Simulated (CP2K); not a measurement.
# ClNO (nitrosyl chloride): PM3

Aim: the energy change on altering one bond length of ClNO (nitrosyl chloride) at PM3, from 2 runs. 

The calculation is run with CP2K 2026.2.

**Experimental background.**

NIST CCCBDB quotes, for the gas: dipole moment 1.9 D.

The session ends by setting its results against them.

### Step 1. Starting point

ClNO: 3 atoms, total charge 0, spin state singlet. SMILES: `O=NCl`. Geometry: relaxed at PBE0-D4/def2-TZVP.

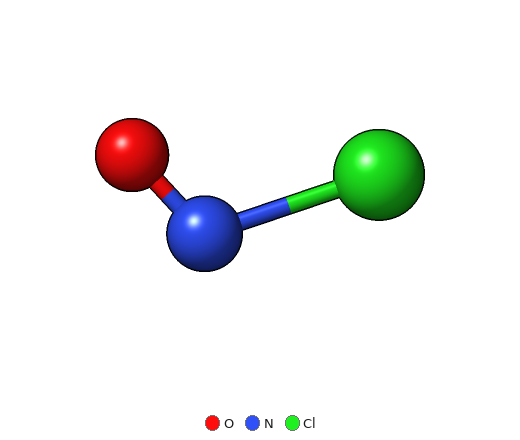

The structure, seen from a chosen angle (oxygen red, nitrogen blue, chlorine green).

### Step 2. A single-point energy at PM3

The input, molecule.xyz:

```xyz
3

O      1.000080    -0.338330     0.513880
N      0.052050    -0.599550    -0.035840
Cl    -1.052130     0.937900    -0.478040
```

The input, qs.inp:

```
&GLOBAL
  PROJECT_NAME qs
  RUN_TYPE ENERGY
  PRINT_LEVEL MEDIUM
&END GLOBAL

&FORCE_EVAL
  METHOD QUICKSTEP
  &DFT
    &QS
      METHOD PM3
      EPS_DEFAULT 1.0E-10
      &SE
        &COULOMB
          CUTOFF [angstrom] 50
          RC_RANGE [angstrom] 0
        &END COULOMB
        &EXCHANGE
          CUTOFF [angstrom] 50
          RC_RANGE [angstrom] 0
        &END EXCHANGE
      &END SE
    &END QS
    # no periodic images
    &POISSON
      PERIODIC NONE
      POISSON_SOLVER ANALYTIC
    &END POISSON
    &SCF
      SCF_GUESS ATOMIC
      EPS_SCF 1.0E-06
      MAX_SCF 150
      ADDED_MOS 4
      &DIAGONALIZATION
        ALGORITHM STANDARD
      &END DIAGONALIZATION
      &MIXING
        METHOD DIRECT_P_MIXING
        ALPHA 0.4
      &END MIXING
    &END SCF
    # extra output
    &PRINT
      &MOMENTS
        PERIODIC F
        REFERENCE COM
        MAX_MOMENT 1
      &END MOMENTS
      &MO ON
        ENERGIES T
        OCCUPATION_NUMBERS T
        NDIGITS 6
        &EACH
          QS_SCF 0
        &END EACH
        ADD_LAST NUMERIC
      &END MO
      &HIRSHFELD OFF
      &END HIRSHFELD
    &END PRINT
  &END DFT
  # structure
  &SUBSYS
    &CELL
      ABC 18.1 17.5 17
      PERIODIC NONE
    &END CELL
    &TOPOLOGY
      COORD_FILE_NAME molecule.xyz
      COORD_FILE_FORMAT XYZ
      &CENTER_COORDINATES
      &END CENTER_COORDINATES
    &END TOPOLOGY
  &END SUBSYS
&END FORCE_EVAL
```

On the command line:

```sh
$ OMP_NUM_THREADS=1 cp2k.psmp qs.inp > qs.out
```

What it wrote:

```text
CP2K| version string:                                       CP2K version 2026.2
 CP2K| Input file name                                                    qs.inp

 GLOBAL| Basis set file name                                           BASIS_SET
 GLOBAL| Potential file name                                           POTENTIAL
 GLOBAL| Coordinate file name                                       molecule.xyz
 GLOBAL| Method name                                                        CP2K
 GLOBAL| Project name                                                         qs
 GLOBAL| Run type                                                         ENERGY
 GLOBAL| FFT library                                                       FFTW3
 GLOBAL| Diagonalization library                                       ScaLAPACK
 GLOBAL| Global print level                                               MEDIUM
 GLOBAL| Total number of message passing processes                             1
 GLOBAL| Number of threads for this process                                    1
 GLOBAL| CPU model name                                 Intel(R) Xeon(R) 6975P-C

[... 25 lines left out ...]
 *** WARNING in qs_environment.F:2210 :: More added MOs requested than     ***
[... 2 lines left out ...]
 *** warning.                                                              ***
[... 112 lines left out ...]
  Step     Update method      Time    Convergence         Total energy    Change
[... 22 lines left out ...]
  *** SCF run converged in    20 steps ***
[... 6 lines left out ...]
  Total energy [eV]:                                         -770.37796824686075
[... 2 lines left out ...]
  Heat of formation [kcal/mol]:                                11.82897596192289
[... 21 lines left out ...]
 SE_DIPOLE| Dipole type                                             non-periodic
 SE_DIPOLE| Moment [a.u.]          -0.54675210       0.47992545      -0.24922179
 SE_DIPOLE| Moment [Debye]         -1.38970508       1.21984870      -0.63345855
 SE_DIPOLE| Derivative [a.u.]       0.00000000       0.00000000       0.00000000
[... 34 lines left out ...]
 -------------------------------------------------------------------------------
```

Wall time 0.88 s (1 thread of Intel Xeon 6975P-C (Granite Rapids), shared host); peak memory 0.19 GiB.

### Step 3. The distorted shape at the same level

The input, molecule.xyz:

```xyz
3

O      2.325071    -2.183235     1.044510
N      1.377041    -2.444455     0.494790
Cl    -1.052130     0.937900    -0.478040
```

The input, gas.inp:

```
&global
   project_name gas
   run_type ENERGY
   print_level MEDIUM
&end
&force_eval
   method QUICKSTEP
   &dft
      ! Quickstep
      &qs
         method PM3
         eps_default 1.0E-10
         &se
            &coulomb
               cutoff [angstrom] 50
               rc_range [angstrom] 0
            &end
            &exchange
               cutoff [angstrom] 50
               rc_range [angstrom] 0
            &end
         &end
      &end
      &poisson
         periodic NONE
         poisson_solver ANALYTIC
      &end
      ! self-consistent field
      &scf
         scf_guess ATOMIC
         eps_scf 1.0E-06
         max_scf 150
         added_mos 4
         &diagonalization
            algorithm STANDARD
         &end
         &mixing
            method DIRECT_P_MIXING
            alpha 0.4
         &end
      &end
      ! extra output
      &print
         &moments
            periodic F
            reference COM
            max_moment 1
         &end
         &mo ON
            energies T
            occupation_numbers T
            ndigits 6
            &each
               qs_scf 0
            &end
            add_last NUMERIC
         &end
         &hirshfeld OFF
         &end
      &end
   &end
   ! structure
   &subsys
      ! vacuum box
      &cell
         abc 19.4 19.4 17.5
         periodic NONE
      &end
      &topology
         coord_file_name molecule.xyz
         coord_file_format XYZ
         &center_coordinates
         &end
      &end
   &end
&end
```

On the command line:

```sh
$ OMP_NUM_THREADS=1 cp2k.psmp gas.inp > gas.out
```

What it wrote:

```text
CP2K| version string:                                       CP2K version 2026.2
 CP2K| Input file name                                                   gas.inp

 GLOBAL| Basis set file name                                           BASIS_SET
 GLOBAL| Potential file name                                           POTENTIAL
 GLOBAL| Coordinate file name                                       molecule.xyz
 GLOBAL| Method name                                                        CP2K
 GLOBAL| Project name                                                        gas
 GLOBAL| Run type                                                         ENERGY
 GLOBAL| FFT library                                                       FFTW3
 GLOBAL| Diagonalization library                                       ScaLAPACK
 GLOBAL| Global print level                                               MEDIUM
 GLOBAL| Total number of message passing processes                             1
 GLOBAL| Number of threads for this process                                    1
 GLOBAL| CPU model name                                 Intel(R) Xeon(R) 6975P-C

[... 25 lines left out ...]
 *** WARNING in qs_environment.F:2210 :: More added MOs requested than     ***
[... 2 lines left out ...]
 *** warning.                                                              ***
[... 112 lines left out ...]
  Step     Update method      Time    Convergence         Total energy    Change
[... 29 lines left out ...]
  *** SCF run converged in    33 steps ***
[... 6 lines left out ...]
  Total energy [eV]:                                         -766.61666390209359
[... 2 lines left out ...]
  Heat of formation [kcal/mol]:                                98.56672158697148
[... 21 lines left out ...]
 SE_DIPOLE| Dipole type                                             non-periodic
 SE_DIPOLE| Moment [a.u.]          -2.38220839       2.63179064      -1.02770925
 SE_DIPOLE| Moment [Debye]         -6.05496918       6.68934394      -2.61217612
 SE_DIPOLE| Derivative [a.u.]       0.00000000       0.00000000       0.00000000
[... 34 lines left out ...]
 -------------------------------------------------------------------------------
```

Wall time 0.9 s (1 thread of Intel Xeon 6975P-C (Granite Rapids), shared host); peak memory 0.19 GiB.

### Step 4. Summary of results

At PM3:

| quantity | value |
| --- | --- |
| first shape: total energy | -28.31087 Eh |
| first shape: dipole moment | 1.95 D |
| first shape: HOMO energy | -10.61 eV |
| first shape: LUMO energy | -1.27 eV |
| first shape: HOMO–LUMO gap | 9.35 eV |
| first shape: heat of formation | 11.8 kcal/mol |
| distorted shape: total energy | -28.17265 Eh |
| distorted shape: dipole moment | 9.39 D |
| distorted shape: HOMO energy | -7.89 eV |
| distorted shape: LUMO energy | -4.67 eV |
| distorted shape: HOMO–LUMO gap | 3.23 eV |
| distorted shape: heat of formation | 98.6 kcal/mol |
| energy change with the N2–Cl3 bond stretched from 1.944 to 4.276 Å | 3.761 eV |

In words: One bond (distorted shape) is far stretched, which a spin-restricted single reference describes badly. With the N2–Cl3 bond stretched from 1.944 to 4.276 Å the energy rises by 3.76 eV (87 kcal/mol). The first shape isn't relaxed at this level, so the change isn't measured from a minimum. A restricted reference can't describe the breaking bond well at this length. Mulliken charges (first shape) run from -0.25 on Cl3 to +0.34 on N2. Experiment gives 1.90 D for the dipole moment (NIST CCCBDB), so the computed value is 0.05 D (2.9 %) too high.
